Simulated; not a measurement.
# CH6O4Si: a spread of methods and bases, part 2 of 2

Gaussian basis; the settings change from run to run.

### Step 7. SVWN5/def2-TZVPP

Options: atoms shaken by 0.15 Å.

Contents of in.yaml:

```yaml
crystal:
  periodic: [false, false, false]
  atoms:
    - {symbol: C, position_ang: [-0.260658, -1.296802, 1.662684]}
    - {symbol: O, position_ang: [0.517959, -0.771279, 0.553016]}
    - {symbol: Si, position_ang: [0.404961, 0.579341, -0.276369]}
    - {symbol: O, position_ang: [1.864535, 0.846691, -1.512193]}
    - {symbol: O, position_ang: [-0.942056, 0.072525, -1.469573]}
    - {symbol: O, position_ang: [-0.448286, 2.086989, 0.123903]}
    - {symbol: H, position_ang: [0.062622, -2.413923, 1.624204]}
    - {symbol: H, position_ang: [-1.291884, -1.890636, 0.645340]}
    - {symbol: H, position_ang: [-0.774694, -0.603456, 1.949943]}
    - {symbol: H, position_ang: [1.716714, 1.481469, -2.012018]}
    - {symbol: H, position_ang: [-1.057757, -0.345629, -2.090792]}
    - {symbol: H, position_ang: [0.188682, 2.215194, 1.031160]}
basis:
  gaussian: {orbitals: def2-TZVPP}
hamiltonian: {xc: {name: SVWN5}}
```

Started as:

```
$ dft run in.yaml --threads 4 --pin off --events-out ev --progress --plain --max-ram 10444MiB
```

The log of the run:

```text
Functional definition: SVWN5
  name "SVWN5"
  cite "Dirac, Proc. Camb. Phil. Soc. 26, 376 (1930) doi:10.1017/S0305004100016108"
  cite "Slater, Phys. Rev. 81, 385 (1951) doi:10.1103/PhysRev.81.385"
  cite "Vosko, Wilk & Nusair, Can. J. Phys. 58, 1200 (1980) doi:10.1139/p80-159"
  exchange = slater_x
  correlation = vwn5_c
1426 factors; their error is unknown
mean field evaluation 1: about -17074.3020 eV, gradient 1.3e2 eV
mean field evaluation 2: about -16916.4889 eV, gradient 2.8e2 eV
mean field evaluation 4: about -17097.6797 eV, gradient 4.1e1 eV
mean field evaluation 8: about -17101.1927 eV, gradient 5.9e-1 eV
mean field evaluation 16: about -17101.1664 eV, gradient 2.2e-3 eV
mean field -17101.16638024 eV, -628.4562728871 hartree, gradient 4.1e-5 eV, S^2 0.000000; 0 other end points of the search recorded, 0 dependent functions left out
reference -17101.16641953 eV, -628.4562743309 hartree; 29, 29 occupied and 252, 252 virtual orbitals, 1426 factors
Total energy: -17101.16641953 eV, -628.4562743309 hartree
```

Wall time 1.4 s (4 threads of Arm Neoverse V2, shared host).

### Step 8. revPBE0/def2-mTZVPP

This run has D3(BJ) with three-body dispersion, high accuracy.

Contents of in.yaml:

```yaml
crystal:
  periodic: [false, false, false]
  atoms:
    - {symbol: C, position_ang: [-0.335735, -1.356386, 1.278398]}
    - {symbol: O, position_ang: [0.596607, -0.723069, 0.431785]}
    - {symbol: Si, position_ang: [0.227491, 0.533105, -0.531645]}
    - {symbol: O, position_ang: [1.655126, 0.849532, -1.257040]}
    - {symbol: O, position_ang: [-0.974345, 0.199323, -1.584718]}
    - {symbol: O, position_ang: [-0.380311, 1.809039, 0.285226]}
    - {symbol: H, position_ang: [0.176217, -2.165148, 1.802048]}
    - {symbol: H, position_ang: [-1.170789, -1.779510, 0.710220]}
    - {symbol: H, position_ang: [-0.741677, -0.660054, 2.019619]}
    - {symbol: H, position_ang: [1.658686, 1.571984, -1.886056]}
    - {symbol: H, position_ang: [-0.819968, -0.527373, -2.189104]}
    - {symbol: H, position_ang: [0.185797, 2.193258, 0.955367]}
basis:
  gaussian: {orbitals: def2-mTZVPP}
hamiltonian: {xc: {name: revPBE0}, dispersion: d3bjatm}
accuracy: high
output: {forces: true}
```

Same command.

The log of the run, shortened:

```text
Functional definition: revPBE0
  name "revPBE0"
  cite "Zhang & Yang, Phys. Rev. Lett. 80, 890 (1998) doi:10.1103/PhysRevLett.80.890"
  cite "Adamo & Barone, J. Chem. Phys. 110, 6158 (1999) doi:10.1063/1.478522"
  cite "Perdew, Burke & Ernzerhof, Phys. Rev. Lett. 77, 3865 (1996) doi:10.1103/PhysRevLett.77.3865"
[...]
3499 factors; integrals over basis functions are off by at most 5.3e-9 eV
[...]
mean field -17203.32475667 eV, -632.2105239752 hartree, gradient 5.7e-8 eV, S^2 0.000000; 0 other end points of the search recorded, 0 dependent functions left out
[...]
reference -17203.32476014 eV, -632.2105241030 hartree; 29, 29 occupied and 143, 143 virtual orbitals, 3499 factors
Total energy: -17203.82504562 eV, -632.2289092552 hartree
Atom 0 at    -0.335735    -1.356386     1.278398 Å, force    -0.147686    -0.059173     0.098623 eV/Å
[...]
Atom 2 at     0.227491     0.533105    -0.531645 Å, force     0.009318    -0.064006     0.051983 eV/Å
Atom 3 at     1.655126     0.849532    -1.257040 Å, force     0.301015     0.044011    -0.133273 eV/Å
Atom 4 at    -0.974345     0.199323    -1.584718 Å, force    -0.265671    -0.034720    -0.195958 eV/Å
Atom 5 at    -0.380311     1.809039     0.285226 Å, force    -0.158598     0.255030     0.141322 eV/Å
Atom 6 at     0.176217    -2.165148     1.802048 Å, force     0.022292    -0.022487     0.011905 eV/Å
Atom 7 at    -1.170789    -1.779510     0.710220 Å, force    -0.015762    -0.011625    -0.020482 eV/Å
Atom 8 at    -0.741677    -0.660054     2.019619 Å, force    -0.003529     0.021947     0.018222 eV/Å
Atom 9 at     1.658686     1.571984    -1.886056 Å, force     0.002204     0.023191    -0.020934 eV/Å
Atom 10 at    -0.819968    -0.527373    -2.189104 Å, force     0.008547    -0.024770    -0.019673 eV/Å
Atom 11 at     0.185797     2.193258     0.955367 Å, force     0.021793     0.011166     0.021815 eV/Å
Dipole moment:     0.034279    -0.026222     0.010988 e Å
```

Run time: 8.5 s. Hardware: 4 threads of Arm Neoverse V2, shared host; peak memory 0.95 GiB.

Largest force 0.332 eV/Å, dipole 0.21 D.

### Step 9. PBE/6-31++G**

Set apart from the defaults: charge +1, multiplicity 2, restricted open-shell orbitals.

Changes to in.yaml since step 8:

```diff
@@ -16,5 +16,6 @@
 basis:
-  gaussian: {orbitals: def2-mTZVPP}
-hamiltonian: {xc: {name: revPBE0}, dispersion: d3bjatm}
-accuracy: high
+  gaussian: {orbitals: "6-31++G**"}
+total_charge: 1
+magnetization: {spin_polarized: false, initial_magnetization: 1}
+hamiltonian: {xc: {name: PBE}}
 output: {forces: true}
```

Launched as before.

The log of the run, shortened:

```text
Functional definition: PBE
  name "PBE"
  cite "Perdew, Burke & Ernzerhof, Phys. Rev. Lett. 77, 3865 (1996) doi:10.1103/PhysRevLett.77.3865"
  parent pbe
[...]
1423 factors; their error is unknown
[...]
mean field -17181.32810133 eV, -631.4021618012 hartree, gradient 1.6e-5 eV, S^2 0.750000; 8 other end points of the search recorded, 0 dependent functions left out
[...]
reference -17181.32818099 eV, -631.4021647290 hartree; 29, 28 occupied and 125, 126 virtual orbitals, 1423 factors
Total energy: -17181.32818099 eV, -631.4021647290 hartree
Atom 0 at    -0.335735    -1.356386     1.278398 Å, force     0.528448    -0.828373     0.513618 eV/Å
Atom 1 at     0.596607    -0.723069     0.431785 Å, force     0.258619    -1.148665     0.919434 eV/Å
Atom 2 at     0.227491     0.533105    -0.531645 Å, force    -0.382166     1.505949    -1.178362 eV/Å
Atom 3 at     1.655126     0.849532    -1.257040 Å, force     0.553077    -0.733742     0.456727 eV/Å
Atom 4 at    -0.974345     0.199323    -1.584718 Å, force    -0.456310     0.307016     0.361948 eV/Å
Atom 5 at    -0.380311     1.809039     0.285226 Å, force    -0.623478    -0.141953    -0.159725 eV/Å
Atom 6 at     0.176217    -2.165148     1.802048 Å, force     0.195332    -0.172761     0.090143 eV/Å
Atom 7 at    -1.170789    -1.779510     0.710220 Å, force    -0.467543     0.015397    -0.288083 eV/Å
Atom 8 at    -0.741677    -0.660054     2.019619 Å, force    -0.310587     0.416805     0.184723 eV/Å
Atom 9 at     1.658686     1.571984    -1.886056 Å, force     0.230729     0.832584    -0.793676 eV/Å
Atom 10 at    -0.819968    -0.527373    -2.189104 Å, force    -0.033090    -0.755788    -0.897639 eV/Å
Atom 11 at     0.185797     2.193258     0.955367 Å, force     0.506968     0.703531     0.790891 eV/Å
Dipole moment:     0.006019    -0.215450     0.184230 e Å
```

Wall time 12 s (4 threads of Arm Neoverse V2, shared host).

Largest force 1.950 eV/Å.

### Step 10. wB97M-V/STO-3G

Set apart from the defaults: density fitting with cc-pVTZ-jkfit, a grid of angular degree 47.

Changes to in.yaml since step 9:

```diff
@@ -16,6 +16,4 @@
 basis:
-  gaussian: {orbitals: "6-31++G**"}
-total_charge: 1
-magnetization: {spin_polarized: false, initial_magnetization: 1}
-hamiltonian: {xc: {name: PBE}}
+  gaussian: {orbitals: STO-3G, fitting: {mean_field: cc-pVTZ-jkfit}, final_grid: {core_spheres: 20, valence_spheres: 16, degree: 47}}
+hamiltonian: {xc: {name: wB97M-V}}
 output: {forces: true}
```

The command is unchanged.

The log of the run, shortened:

```text
Functional definition: wB97M-V
  name "wB97M-V"
  cite "Mardirossian & Head-Gordon, J. Chem. Phys. 144, 214110 (2016) doi:10.1063/1.4952647"
  cite "Becke, J. Chem. Phys. 107, 8554 (1997) doi:10.1063/1.475007"
  cite "Vydrov & Van Voorhis, J. Chem. Phys. 133, 244103 (2010) doi:10.1063/1.3521275"
  # Of w^i u^j: cxij and so on, Table III.
[...]
  gx(w, u) = 1 - cx + cx01*u + cx10*w
  gss(w, u) = css00 + css04*u^4 + css10*w + css20*w^2 + css43*w^4*u^3
  gos(w, u) = cos00 + cos10*w + (cos20 + cos21*u)*w^2 + (cos60 + cos61*u)*w^6
[...]
      + integral(e_c_pw_mod_opposite_spin*gos(b97_w_opposite, b97_u_opposite)) + vv10(b, c)
696 factors; integrals over basis functions are off by at most 8.4e-4 eV
696 factors; integrals over basis functions are off by at most 3.0e-7 eV
[...]
Atom 2 at     0.227491     0.533105    -0.531645 Å, force    -0.266793     0.431426    -0.285942 eV/Å
Atom 3 at     1.655126     0.849532    -1.257040 Å, force     1.878863    -2.430413     1.518226 eV/Å
Atom 4 at    -0.974345     0.199323    -1.584718 Å, force    -2.124587     2.376286     0.994720 eV/Å
Atom 5 at    -0.380311     1.809039     0.285226 Å, force    -2.956860     0.138799    -1.545304 eV/Å
Atom 6 at     0.176217    -2.165148     1.802048 Å, force     0.172063    -0.500645     0.372161 eV/Å
Atom 7 at    -1.170789    -1.779510     0.710220 Å, force    -0.652440    -0.385084    -0.064986 eV/Å
Atom 8 at    -0.741677    -0.660054     2.019619 Å, force    -0.436619     0.181913     0.597188 eV/Å
Atom 9 at     1.658686     1.571984    -1.886056 Å, force    -0.573884     2.179594    -1.713886 eV/Å
Atom 10 at    -0.819968    -0.527373    -2.189104 Å, force     0.977894    -2.215191    -1.519198 eV/Å
Atom 11 at     0.185797     2.193258     0.955367 Å, force     2.067157     0.720068     1.838522 eV/Å
Dipole moment:     0.072950     0.033252    -0.052772 e Å
```

Run time: 2.2 s. Hardware: 4 threads of Arm Neoverse V2, shared host.

Largest force 3.427 eV/Å, dipole 0.46 D.

### Step 11. All runs side by side

| level | charge | multiplicity | geometry | functions | energy (eV) | time |
| --- | --- | --- | --- | --- | --- | --- |
| r2SCANh/pcseg-2 | 0 | 1 | relaxed | 268 | -17204.706 | 5 s |
| PBE/cc-pVTZ-DK | -1 | 2 | relaxed | 268 | -17216.490 | 26 s |
| HSE06/x2c-TZVPPall | 0 | 1 | relaxed | 281 | -17219.209 | 5.5 s |
| SVWN5/cc-pVTZ-DK | 0 | 1 | shaken | 268 | -17125.988 | 2 s |
| B3LYP/6-31++G** | 0 | 1 | relaxed | 154 | -17206.538 | 2.7 s |
| SVWN5/def2-TZVPP | 0 | 1 | shaken | 281 | -17101.166 | 1.4 s |
| revPBE0/def2-mTZVPP | 0 | 1 | relaxed | 172 | -17203.825 | 8.5 s |
| PBE/6-31++G** | 1 | 2 | relaxed | 154 | -17181.328 | 12 s |
| wB97M-V/STO-3G | 0 | 1 | relaxed | 40 | -16983.376 | 2.2 s |

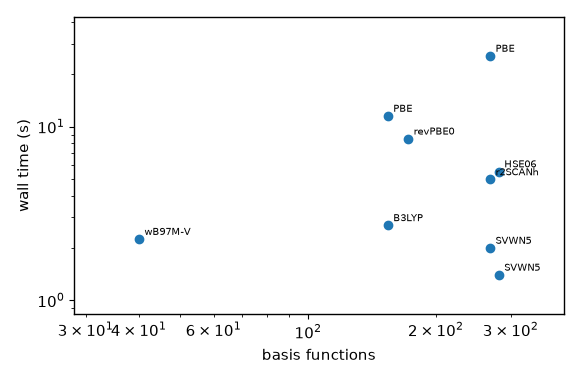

Wall time against the number of basis functions (shared host).

### Step 12. Summary of results

The summary covers parts 1 to 2.

```
                                         quantity                    value
                                             runs                        9
                                         quickest  SVWN5/def2-TZVPP, 1.4 s
                                          slowest     PBE/cc-pVTZ-DK, 26 s
spread of total energies, same state and geometry                 235.8 eV
                  dipole, same state and geometry           0.21 to 0.46 D
```

**Reading.** PBE/cc-pVTZ-DK took 18 times as long as SVWN5/def2-TZVPP. The jobs differ in tasks and options as well as level. Total energies at one charge and spin differ by 236 eV between levels, so only differences within one level mean anything. Some of these runs are scalar-relativistic and others not, which shifts the totals of all-electron atoms past neon by eV; core potentials, where a basis has them, take the core out of the total altogether. At the PBE0-D4/def2-TZVP geometry and in the same state, runs without warnings or point charges leave forces up to 3.43 eV/Å (wB97M-V/STO-3G), against 16.1 eV/Å where the atoms were moved.
